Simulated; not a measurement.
# Heat capacity of Ge from its phonons

Germanium (Ge, space group Fd3̄m, No. 227); a = 5.676 Å. The phonons behind the curve were computed with PBEsol from force constants that density-functional perturbation theory gave on 4 × 4 × 4 wavevectors (a plane-wave cutoff of 420 eV and 16 × 16 × 16 k-points), at the computed lattice constants.

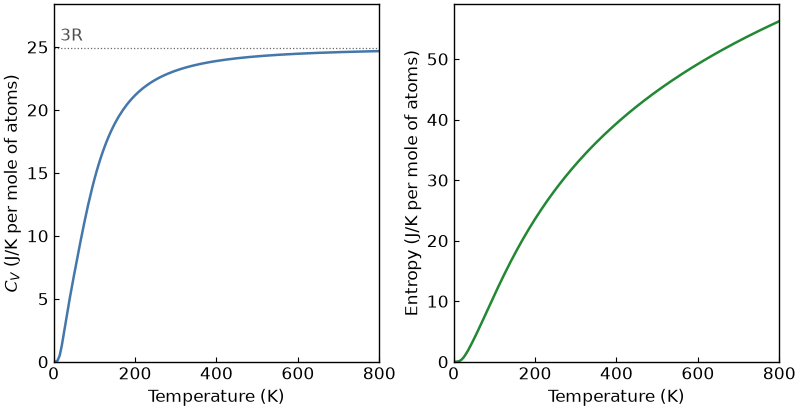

At 300 K the heat capacity is 23.1 J/K per mole of atoms, 93 % of the classical 3R = 24.9. It passes half of the classical value at 85 K. The highest phonon frequency is 285 cm⁻¹, which corresponds to 410 K: far below that temperature the stiffest modes are hardly excited. The vibrational entropy at 300 K is 32.6 J/K per mole of atoms. All of this is harmonic, at constant volume.

Measured cost: 3 min on 8 threads of Arm Neoverse V2, shared host (DFPT phonons, PBEsol, Ge, 2 atoms, k-mesh 16×16×16, cutoff 420 eV, q-mesh 4×4×4).
